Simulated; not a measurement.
**SiPO (quartet): SPW92, PBE, r2SCAN, PBE0, B3LYP over vertical spin and charge gaps and displaced geometries, cc-pVDZ**

Aim: run SiPO (quartet) with these functionals over vertical spin and charge gaps and displaced geometries, and hold them against the top wave-function level at the same points.

Method: cc-pVDZ, all electrons in the functionals; program: unnamed code, Gaussian basis.

To be run: SPW92, PBE, r2SCAN, PBE0, B3LYP, at charge 0, quartet; charge 0, doublet; charge 0, sextet; charge 1, triplet; charge 1, quintet; displaced geometry v1; displaced geometry v2 (not every functional at every point).

35 further runs of the same task are left out: 11 for a known fault of the program, 11 that didn't finish, 13 set aside as unsound or not needed. Runs told in other sessions of the task aren't counted.

**1. The geometry**

The geometry is a PBE0/def2-TZVP stationary point (not a proven minimum).

3 atoms, charge 0, spin multiplicity 4.

Atoms are counted from 1 here; the program's logs count them from 0.

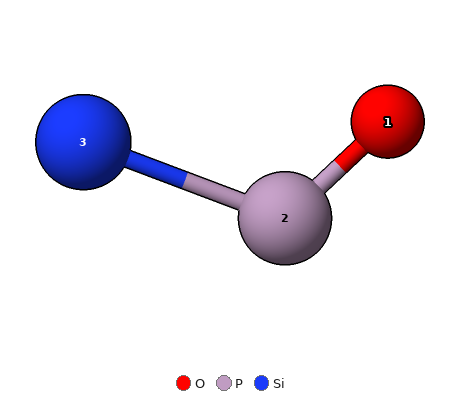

The geometry (oxygen red, phosphorus pink, silicon blue); atoms are numbered from 1 in the order of the file.

Coordinates:

```xyz
3

O     0.0000   -0.6220    1.6032
P     0.0000    0.4735    0.6015
Si    0.0000   -0.1679   -1.5766
```

No dispersion term is added. B3LYP takes the VWN-RPA correlation.

The geometry shown and the zero of energy belong to the point charge 0, quartet. The yardstick, RCCSDT(Q), and other wave-function levels (R restricted, U unrestricted, valence and pair active spaces) come from earlier runs.

**2. SPW92, charge 0, quartet**

File in.yaml:

```yaml
crystal:
  periodic: [false, false, false]
  atoms:
    - {symbol: O, position_ang: [0.000000, -0.621986, 1.603231]}
    - {symbol: P, position_ang: [0.000000, 0.473546, 0.601473]}
    - {symbol: Si, position_ang: [0.000000, -0.167920, -1.576637]}
basis:
  gaussian: {orbitals: cc-pVDZ}
magnetization: {spin_polarized: true, initial_magnetization: 3}
hamiltonian: {xc: {name: SPW92}}
```

Launch:

```console
$ dft run in.yaml --threads 1 --pin off --events-out ev --progress --plain --max-ram 2393MiB
```

Output (excerpt; [...] marks lines left out):

```text
Functional definition: SPW92
  name "SPW92"
  cite "Dirac, Proc. Camb. Phil. Soc. 26, 376 (1930) doi:10.1017/S0305004100016108"
  cite "Slater, Phys. Rev. 81, 385 (1951) doi:10.1103/PhysRev.81.385"
  cite "Perdew & Wang, Phys. Rev. B 45, 13244 (1992) doi:10.1103/PhysRevB.45.13244"
[...]
506 factors; integrals over basis functions are off by at most 8.6e-4 eV
[...]
mean field -19130.17207157 eV, -703.0208567337 hartree, gradient 2.9e-5 eV, S^2 3.751980; 3 other end points of the search recorded, 0 dependent functions left out
reference -19130.17209508 eV, -703.0208575977 hartree; 20, 17 occupied and 30, 33 virtual orbitals, 506 factors
Total energy: -19130.17209508 eV, -703.0208575977 hartree
```

Run time: 1.5 s. Hardware: 1 thread of Arm Neoverse V1, shared host.

From the report: ⟨S²⟩ of the determinant 3.752 (pure quartet: 3.75).

**3. SPW92, charge 0, sextet**

in.yaml: that of step 2 with these lines changed.

```diff
@@ -8,3 +8,3 @@
   gaussian: {orbitals: cc-pVDZ}
-magnetization: {spin_polarized: true, initial_magnetization: 3}
+magnetization: {spin_polarized: true, initial_magnetization: 5}
 hamiltonian: {xc: {name: SPW92}}
```

The command is unchanged.

Output (excerpt; [...] marks lines left out):

```text
Functional definition: SPW92
  name "SPW92"
  cite "Dirac, Proc. Camb. Phil. Soc. 26, 376 (1930) doi:10.1017/S0305004100016108"
  cite "Slater, Phys. Rev. 81, 385 (1951) doi:10.1103/PhysRev.81.385"
  cite "Perdew & Wang, Phys. Rev. B 45, 13244 (1992) doi:10.1103/PhysRevB.45.13244"
[...]
506 factors; integrals over basis functions are off by at most 8.6e-4 eV
[...]
mean field -19125.76741327 eV, -702.8589885270 hartree, gradient 2.0e-5 eV, S^2 8.752642; 4 other end points of the search recorded, 0 dependent functions left out
reference -19125.76743545 eV, -702.8589893422 hartree; 21, 16 occupied and 29, 34 virtual orbitals, 506 factors
Total energy: -19125.76743545 eV, -702.8589893422 hartree
```

It took 2.1 s on 1 thread of Arm Neoverse V1, shared host.

From the report: ⟨S²⟩ of the determinant 8.753 (pure sextet: 8.75).

From charge 0, quartet: +101.6 kcal/mol.

**4. SPW92, charge 1, triplet**

in.yaml: that of step 3 with these lines changed.

```diff
@@ -8,3 +8,4 @@
   gaussian: {orbitals: cc-pVDZ}
-magnetization: {spin_polarized: true, initial_magnetization: 5}
+total_charge: 1
+magnetization: {spin_polarized: true, initial_magnetization: 2}
 hamiltonian: {xc: {name: SPW92}}
```

The command is unchanged.

Output (excerpt; [...] marks lines left out):

```text
Functional definition: SPW92
  name "SPW92"
  cite "Dirac, Proc. Camb. Phil. Soc. 26, 376 (1930) doi:10.1017/S0305004100016108"
  cite "Slater, Phys. Rev. 81, 385 (1951) doi:10.1103/PhysRev.81.385"
  cite "Perdew & Wang, Phys. Rev. B 45, 13244 (1992) doi:10.1103/PhysRevB.45.13244"
[...]
505 factors; integrals over basis functions are off by at most 8.7e-4 eV
[...]
mean field -19122.08831937 eV, -702.7237843198 hartree, gradient 1.2e-5 eV, S^2 2.003311; 4 other end points of the search recorded, 0 dependent functions left out
reference -19122.08834214 eV, -702.7237851566 hartree; 19, 17 occupied and 31, 33 virtual orbitals, 505 factors
Total energy: -19122.08834214 eV, -702.7237851566 hartree
```

It took 2 s on 1 thread of Arm Neoverse V1, shared host.

From the report: ⟨S²⟩ of the determinant 2.003 (pure triplet: 2.00).

From charge 0, quartet: +186.4 kcal/mol.

**5. SPW92, displaced geometry v1**

File in.yaml:

```yaml
crystal:
  periodic: [false, false, false]
  atoms:
    - {symbol: O, position_ang: [-0.017292, -0.631477, 1.627952]}
    - {symbol: P, position_ang: [-0.018125, 0.447913, 0.615041]}
    - {symbol: Si, position_ang: [0.029839, -0.134243, -1.605682]}
basis:
  gaussian: {orbitals: cc-pVDZ}
magnetization: {spin_polarized: true, initial_magnetization: 3}
hamiltonian: {xc: {name: SPW92}}
```

Same command.

Output (excerpt; [...] marks lines left out):

```text
Functional definition: SPW92
  name "SPW92"
  cite "Dirac, Proc. Camb. Phil. Soc. 26, 376 (1930) doi:10.1017/S0305004100016108"
  cite "Slater, Phys. Rev. 81, 385 (1951) doi:10.1103/PhysRev.81.385"
  cite "Perdew & Wang, Phys. Rev. B 45, 13244 (1992) doi:10.1103/PhysRevB.45.13244"
[...]
506 factors; integrals over basis functions are off by at most 9.1e-4 eV
[...]
mean field -19130.15742690 eV, -703.0203185521 hartree, gradient 3.2e-5 eV, S^2 3.751870; 3 other end points of the search recorded, 0 dependent functions left out
reference -19130.15745040 eV, -703.0203194159 hartree; 20, 17 occupied and 30, 33 virtual orbitals, 506 factors
Total energy: -19130.15745040 eV, -703.0203194159 hartree
```

It took 1.7 s on 1 thread of Arm Neoverse V1, shared host.

From the report: ⟨S²⟩ of the determinant 3.752 (pure quartet: 3.75).

From charge 0, quartet: +0.3 kcal/mol.

**6. PBE, charge 0, quartet**

File in.yaml:

```yaml
crystal:
  periodic: [false, false, false]
  atoms:
    - {symbol: O, position_ang: [0.000000, -0.621986, 1.603231]}
    - {symbol: P, position_ang: [0.000000, 0.473546, 0.601473]}
    - {symbol: Si, position_ang: [0.000000, -0.167920, -1.576637]}
basis:
  gaussian: {orbitals: cc-pVDZ}
magnetization: {spin_polarized: true, initial_magnetization: 3}
hamiltonian: {xc: {name: PBE}}
output: {orbitals: {seedname: orbitals}}
```

Launched as before.

Output (excerpt; [...] marks lines left out):

```text
Functional definition: PBE
  name "PBE"
  cite "Perdew, Burke & Ernzerhof, Phys. Rev. Lett. 77, 3865 (1996) doi:10.1103/PhysRevLett.77.3865"
  parent pbe
[...]
506 factors; integrals over basis functions are off by at most 8.6e-4 eV
[...]
mean field -19200.28252968 eV, -705.5973685468 hartree, gradient 7.2e-5 eV, S^2 3.753298; 3 other end points of the search recorded, 0 dependent functions left out
reference -19200.28255770 eV, -705.5973695765 hartree; 20, 17 occupied and 30, 33 virtual orbitals, 506 factors
Total energy: -19200.28255770 eV, -705.5973695765 hartree
```

Wall time 3.1 s (1 thread of Arm Neoverse V1, shared host).

From the report: ⟨S²⟩ of the determinant 3.753 (pure quartet: 3.75).

**7. PBE, charge 0, doublet**

in.yaml: that of step 6 with these lines changed.

```diff
@@ -8,3 +8,3 @@
   gaussian: {orbitals: cc-pVDZ}
-magnetization: {spin_polarized: true, initial_magnetization: 3}
+magnetization: {spin_polarized: true, initial_magnetization: 1}
 hamiltonian: {xc: {name: PBE}}
```

Launched as before.

Output (excerpt; [...] marks lines left out):

```text
Functional definition: PBE
  name "PBE"
  cite "Perdew, Burke & Ernzerhof, Phys. Rev. Lett. 77, 3865 (1996) doi:10.1103/PhysRevLett.77.3865"
  parent pbe
[...]
505 factors; integrals over basis functions are off by at most 8.7e-4 eV
[...]
mean field -19200.24643122 eV, -705.5960419530 hartree, gradient 2.2e-6 eV, S^2 1.283796; 18 other end points of the search recorded, 0 dependent functions left out
reference -19200.24645683 eV, -705.5960428941 hartree; 19, 18 occupied and 31, 32 virtual orbitals, 505 factors
Total energy: -19200.24645683 eV, -705.5960428941 hartree
```

Run time: 17 s. Hardware: 1 thread of Arm Neoverse V1, shared host.

From the report: ⟨S²⟩ of the determinant 1.284 (pure doublet: 0.75). The determinant of PBE (⟨S²⟩ 1.28) is far from a pure spin state, so its energy mixes those of several spin states; that is harmless only where they are near-degenerate.

From charge 0, quartet: +0.8 kcal/mol.

**8. PBE, charge 0, sextet**

in.yaml: that of step 7 with these lines changed.

```diff
@@ -8,3 +8,3 @@
   gaussian: {orbitals: cc-pVDZ}
-magnetization: {spin_polarized: true, initial_magnetization: 1}
+magnetization: {spin_polarized: true, initial_magnetization: 5}
 hamiltonian: {xc: {name: PBE}}
```

The command is unchanged.

Output (excerpt; [...] marks lines left out):

```text
Functional definition: PBE
  name "PBE"
  cite "Perdew, Burke & Ernzerhof, Phys. Rev. Lett. 77, 3865 (1996) doi:10.1103/PhysRevLett.77.3865"
  parent pbe
[...]
506 factors; integrals over basis functions are off by at most 8.6e-4 eV
[...]
mean field -19196.11363596 eV, -705.4441645285 hartree, gradient 6.8e-5 eV, S^2 8.753746; 4 other end points of the search recorded, 0 dependent functions left out
reference -19196.11366340 eV, -705.4441655368 hartree; 21, 16 occupied and 29, 34 virtual orbitals, 506 factors
Total energy: -19196.11366340 eV, -705.4441655368 hartree
```

Wall time 3.9 s (1 thread of Arm Neoverse V1, shared host).

From the report: ⟨S²⟩ of the determinant 8.754 (pure sextet: 8.75).

From charge 0, quartet: +96.1 kcal/mol.

**9. PBE, charge 1, triplet**

in.yaml: that of step 8 with these lines changed.

```diff
@@ -8,3 +8,4 @@
   gaussian: {orbitals: cc-pVDZ}
-magnetization: {spin_polarized: true, initial_magnetization: 5}
+total_charge: 1
+magnetization: {spin_polarized: true, initial_magnetization: 2}
 hamiltonian: {xc: {name: PBE}}
```

Same command.

Output (excerpt; [...] marks lines left out):

```text
Functional definition: PBE
  name "PBE"
  cite "Perdew, Burke & Ernzerhof, Phys. Rev. Lett. 77, 3865 (1996) doi:10.1103/PhysRevLett.77.3865"
  parent pbe
[...]
505 factors; integrals over basis functions are off by at most 8.7e-4 eV
[...]
mean field -19192.26774202 eV, -705.3028305331 hartree, gradient 6.5e-5 eV, S^2 2.007241; 6 other end points of the search recorded, 0 dependent functions left out
reference -19192.26776815 eV, -705.3028314933 hartree; 19, 17 occupied and 31, 33 virtual orbitals, 505 factors
Total energy: -19192.26776815 eV, -705.3028314933 hartree
```

Wall time 4.2 s (1 thread of Arm Neoverse V1, shared host).

From the report: ⟨S²⟩ of the determinant 2.007 (pure triplet: 2.00).

From charge 0, quartet: +184.8 kcal/mol.

**10. PBE, charge 1, quintet**

in.yaml: that of step 9 with these lines changed.

```diff
@@ -9,3 +9,3 @@
 total_charge: 1
-magnetization: {spin_polarized: true, initial_magnetization: 2}
+magnetization: {spin_polarized: true, initial_magnetization: 4}
 hamiltonian: {xc: {name: PBE}}
```

Launched as before.

Output (excerpt; [...] marks lines left out):

```text
Functional definition: PBE
  name "PBE"
  cite "Perdew, Burke & Ernzerhof, Phys. Rev. Lett. 77, 3865 (1996) doi:10.1103/PhysRevLett.77.3865"
  parent pbe
[...]
505 factors; integrals over basis functions are off by at most 8.7e-4 eV
[...]
mean field -19189.20338715 eV, -705.1902175685 hartree, gradient 2.0e-5 eV, S^2 6.003451; 8 other end points of the search recorded, 0 dependent functions left out
reference -19189.20341603 eV, -705.1902186297 hartree; 20, 16 occupied and 30, 34 virtual orbitals, 505 factors
Total energy: -19189.20341603 eV, -705.1902186297 hartree
```

Run time: 8 s. Hardware: 1 thread of Arm Neoverse V1, shared host.

From the report: ⟨S²⟩ of the determinant 6.003 (pure quintet: 6.00).

From charge 0, quartet: +255.5 kcal/mol.

**11. PBE, displaced geometry v1**

File in.yaml:

```yaml
crystal:
  periodic: [false, false, false]
  atoms:
    - {symbol: O, position_ang: [-0.017292, -0.631477, 1.627952]}
    - {symbol: P, position_ang: [-0.018125, 0.447913, 0.615041]}
    - {symbol: Si, position_ang: [0.029839, -0.134243, -1.605682]}
basis:
  gaussian: {orbitals: cc-pVDZ}
magnetization: {spin_polarized: true, initial_magnetization: 3}
hamiltonian: {xc: {name: PBE}}
output: {orbitals: {seedname: orbitals}}
```

Launched as before.

Output (excerpt; [...] marks lines left out):

```text
Functional definition: PBE
  name "PBE"
  cite "Perdew, Burke & Ernzerhof, Phys. Rev. Lett. 77, 3865 (1996) doi:10.1103/PhysRevLett.77.3865"
  parent pbe
[...]
506 factors; integrals over basis functions are off by at most 9.1e-4 eV
[...]
mean field -19200.27301435 eV, -705.5970188648 hartree, gradient 7.2e-5 eV, S^2 3.753147; 3 other end points of the search recorded, 0 dependent functions left out
reference -19200.27304239 eV, -705.5970198952 hartree; 20, 17 occupied and 30, 33 virtual orbitals, 506 factors
Total energy: -19200.27304239 eV, -705.5970198952 hartree
```

Wall time 3 s (1 thread of Arm Neoverse V1, shared host).

From the report: ⟨S²⟩ of the determinant 3.753 (pure quartet: 3.75).

From charge 0, quartet: +0.2 kcal/mol.

**12. PBE, displaced geometry v2**

File in.yaml:

```yaml
crystal:
  periodic: [false, false, false]
  atoms:
    - {symbol: O, position_ang: [0.101060, -0.616442, 1.597170]}
    - {symbol: P, position_ang: [-0.063814, 0.487464, 0.607005]}
    - {symbol: Si, position_ang: [0.012806, -0.186426, -1.579285]}
basis:
  gaussian: {orbitals: cc-pVDZ}
magnetization: {spin_polarized: true, initial_magnetization: 3}
hamiltonian: {xc: {name: PBE}}
output: {orbitals: {seedname: orbitals}}
```

The command is unchanged.

Output (excerpt; [...] marks lines left out):

```text
Functional definition: PBE
  name "PBE"
  cite "Perdew, Burke & Ernzerhof, Phys. Rev. Lett. 77, 3865 (1996) doi:10.1103/PhysRevLett.77.3865"
  parent pbe
[...]
506 factors; integrals over basis functions are off by at most 8.6e-4 eV
[...]
mean field -19200.31313423 eV, -705.5984932434 hartree, gradient 1.3e-5 eV, S^2 3.753362; 3 other end points of the search recorded, 0 dependent functions left out
reference -19200.31316228 eV, -705.5984942742 hartree; 20, 17 occupied and 30, 33 virtual orbitals, 506 factors
Total energy: -19200.31316228 eV, -705.5984942742 hartree
```

Run time: 3 s. Hardware: 1 thread of Arm Neoverse V1, shared host.

From the report: ⟨S²⟩ of the determinant 3.753 (pure quartet: 3.75).

From charge 0, quartet: -0.7 kcal/mol.

**13. r2SCAN, charge 0, quartet**

File in.yaml:

```yaml
crystal:
  periodic: [false, false, false]
  atoms:
    - {symbol: O, position_ang: [0.000000, -0.621986, 1.603231]}
    - {symbol: P, position_ang: [0.000000, 0.473546, 0.601473]}
    - {symbol: Si, position_ang: [0.000000, -0.167920, -1.576637]}
basis:
  gaussian: {orbitals: cc-pVDZ}
magnetization: {spin_polarized: true, initial_magnetization: 3}
hamiltonian: {xc: {name: r2SCAN}}
output: {forces: true}
```

The command is unchanged.

Output:

```text
Functional definition: r2SCAN
  name "r2SCAN"
  cite "Furness, Kaplan, Ning, Perdew & Sun, J. Phys. Chem. Lett. 11, 8208 (2020) doi:10.1021/acs.jpclett.0c02405"
  cite "Furness, Kaplan, Ning, Perdew & Sun, J. Phys. Chem. Lett. 11, 9248 (2020) doi:10.1021/acs.jpclett.0c03077"
  parent r2scan
  parameter k0 = 0.174
  parameter k1 = 0.065
  parameter a1 = 4.9479
  exchange = r2scan_x(k0 = k0, k1 = k1, a1 = a1)
  correlation = r2scan_c
506 factors; integrals over basis functions are off by at most 8.6e-4 eV
mean field evaluation 1: about -19202.2254 eV, gradient 3.8e1 eV
mean field evaluation 2: about -19056.6072 eV, gradient 1.4e2 eV
mean field evaluation 4: about -19204.8000 eV, gradient 1.9e1 eV
mean field evaluation 8: about -19208.0532 eV, gradient 1.6e-1 eV
mean field evaluation 16: about -19208.0536 eV, gradient 1.9e-4 eV
mean field evaluation 32: about -19208.0536 eV, gradient 1.4e-5 eV
mean field -19208.05359776 eV, -705.8829500312 hartree, gradient 1.4e-5 eV, S^2 3.758494; 3 other end points of the search recorded, 0 dependent functions left out
the calculation of the forces begins
reference -19208.05360618 eV, -705.8829503409 hartree; 20, 17 occupied and 30, 33 virtual orbitals, 506 factors
Total energy: -19208.05360618 eV, -705.8829503409 hartree
Atom 0 at     0.000000    -0.621986     1.603231 Å, force     0.000000    -1.915773     1.692547 eV/Å
Atom 1 at     0.000000     0.473546     0.601473 Å, force    -0.000000     2.023572    -1.427689 eV/Å
Atom 2 at     0.000000    -0.167920    -1.576637 Å, force     0.000000    -0.107799    -0.264858 eV/Å
Dipole moment:    -0.000000     0.260765    -0.213989 e Å
```

Wall time 8.5 s (1 thread of Arm Neoverse V1, shared host).

From the report: ⟨S²⟩ of the determinant 3.758 (pure quartet: 3.75).

**14. r2SCAN, charge 0, doublet**

in.yaml: that of step 13 with these lines changed.

```diff
@@ -8,3 +8,3 @@
   gaussian: {orbitals: cc-pVDZ}
-magnetization: {spin_polarized: true, initial_magnetization: 3}
+magnetization: {spin_polarized: true, initial_magnetization: 1}
 hamiltonian: {xc: {name: r2SCAN}}
```

The command is unchanged.

Output:

```text
Functional definition: r2SCAN
  name "r2SCAN"
  cite "Furness, Kaplan, Ning, Perdew & Sun, J. Phys. Chem. Lett. 11, 8208 (2020) doi:10.1021/acs.jpclett.0c02405"
  cite "Furness, Kaplan, Ning, Perdew & Sun, J. Phys. Chem. Lett. 11, 9248 (2020) doi:10.1021/acs.jpclett.0c03077"
  parent r2scan
  parameter k0 = 0.174
  parameter k1 = 0.065
  parameter a1 = 4.9479
  exchange = r2scan_x(k0 = k0, k1 = k1, a1 = a1)
  correlation = r2scan_c
505 factors; integrals over basis functions are off by at most 8.7e-4 eV
mean field evaluation 1: about -19199.9289 eV, gradient 4.2e1 eV
mean field evaluation 2: about -18983.8381 eV, gradient 1.5e2 eV
mean field evaluation 4: about -19197.0687 eV, gradient 3.4e1 eV
mean field evaluation 8: about -19207.7543 eV, gradient 4.5e0 eV
mean field evaluation 16: about -19207.9454 eV, gradient 1.7e-4 eV
mean field evaluation 32: about -19207.9947 eV, gradient 4.2e-6 eV
mean field evaluation 64: about -19207.8527 eV, gradient 1.2e0 eV
mean field evaluation 96: about -19207.7608 eV, gradient 9.3e-3 eV
mean field evaluation 128: about -19207.7608 eV, gradient 5.0e-2 eV
mean field evaluation 160: about -19207.8813 eV, gradient 6.2e-1 eV
mean field evaluation 192: about -19207.6436 eV, gradient 3.1e0 eV
mean field -19207.99471831 eV, -705.8807862514 hartree, gradient 4.2e-6 eV, S^2 1.418974; 16 other end points of the search recorded, 0 dependent functions left out
the calculation of the forces begins
reference -19207.99472639 eV, -705.8807865483 hartree; 19, 18 occupied and 31, 32 virtual orbitals, 505 factors
Total energy: -19207.99472639 eV, -705.8807865483 hartree
Atom 0 at     0.000000    -0.621986     1.603231 Å, force    -0.000000    -1.947746     2.092292 eV/Å
Atom 1 at     0.000000     0.473546     0.601473 Å, force     0.000001     1.697868    -2.409158 eV/Å
Atom 2 at     0.000000    -0.167920    -1.576637 Å, force    -0.000000     0.249878     0.316866 eV/Å
Dipole moment:     0.034552     0.230258    -0.316609 e Å
```

It took 54 s on 1 thread of Arm Neoverse V1, shared host.

From the report: ⟨S²⟩ of the determinant 1.419 (pure doublet: 0.75). The determinant of r2SCAN (⟨S²⟩ 1.42) is far from a pure spin state, so its energy mixes those of several spin states; that is harmless only where they are near-degenerate.

From charge 0, quartet: +1.4 kcal/mol.

**15. r2SCAN, charge 0, sextet**

in.yaml: that of step 14 with these lines changed.

```diff
@@ -8,4 +8,3 @@
   gaussian: {orbitals: cc-pVDZ}
-magnetization: {spin_polarized: true, initial_magnetization: 1}
+magnetization: {spin_polarized: true, initial_magnetization: 5}
 hamiltonian: {xc: {name: r2SCAN}}
-output: {forces: true}
```

Same command.

Output (excerpt; [...] marks lines left out):

```text
Functional definition: r2SCAN
  name "r2SCAN"
  cite "Furness, Kaplan, Ning, Perdew & Sun, J. Phys. Chem. Lett. 11, 8208 (2020) doi:10.1021/acs.jpclett.0c02405"
  cite "Furness, Kaplan, Ning, Perdew & Sun, J. Phys. Chem. Lett. 11, 9248 (2020) doi:10.1021/acs.jpclett.0c03077"
  parent r2scan
[...]
506 factors; integrals over basis functions are off by at most 8.6e-4 eV
[...]
mean field -19204.28067362 eV, -705.7442976265 hartree, gradient 3.0e-5 eV, S^2 8.760088; 0 other end points of the search recorded, 0 dependent functions left out
reference -19204.28068218 eV, -705.7442979411 hartree; 21, 16 occupied and 29, 34 virtual orbitals, 506 factors
Total energy: -19204.28068218 eV, -705.7442979411 hartree
```

Run time: 4.2 s. Hardware: 1 thread of Arm Neoverse V1, shared host.

From the report: ⟨S²⟩ of the determinant 8.760 (pure sextet: 8.75).

From charge 0, quartet: +87.0 kcal/mol.

**16. r2SCAN, charge 1, triplet**

in.yaml: that of step 15 with these lines changed.

```diff
@@ -8,3 +8,4 @@
   gaussian: {orbitals: cc-pVDZ}
-magnetization: {spin_polarized: true, initial_magnetization: 5}
+total_charge: 1
+magnetization: {spin_polarized: true, initial_magnetization: 2}
 hamiltonian: {xc: {name: r2SCAN}}
```

Launched as before.

Output (excerpt; [...] marks lines left out):

```text
Functional definition: r2SCAN
  name "r2SCAN"
  cite "Furness, Kaplan, Ning, Perdew & Sun, J. Phys. Chem. Lett. 11, 8208 (2020) doi:10.1021/acs.jpclett.0c02405"
  cite "Furness, Kaplan, Ning, Perdew & Sun, J. Phys. Chem. Lett. 11, 9248 (2020) doi:10.1021/acs.jpclett.0c03077"
  parent r2scan
[...]
505 factors; integrals over basis functions are off by at most 8.7e-4 eV
[...]
mean field -19199.84853532 eV, -705.5814195481 hartree, gradient 1.8e-5 eV, S^2 2.022748; 8 other end points of the search recorded, 0 dependent functions left out
reference -19199.84854376 eV, -705.5814198584 hartree; 19, 17 occupied and 31, 33 virtual orbitals, 505 factors
Total energy: -19199.84854376 eV, -705.5814198584 hartree
```

Run time: 13 s. Hardware: 1 thread of Arm Neoverse V1, shared host.

From the report: ⟨S²⟩ of the determinant 2.023 (pure triplet: 2.00).

From charge 0, quartet: +189.2 kcal/mol.

(Part 1 of 3 ends here.)
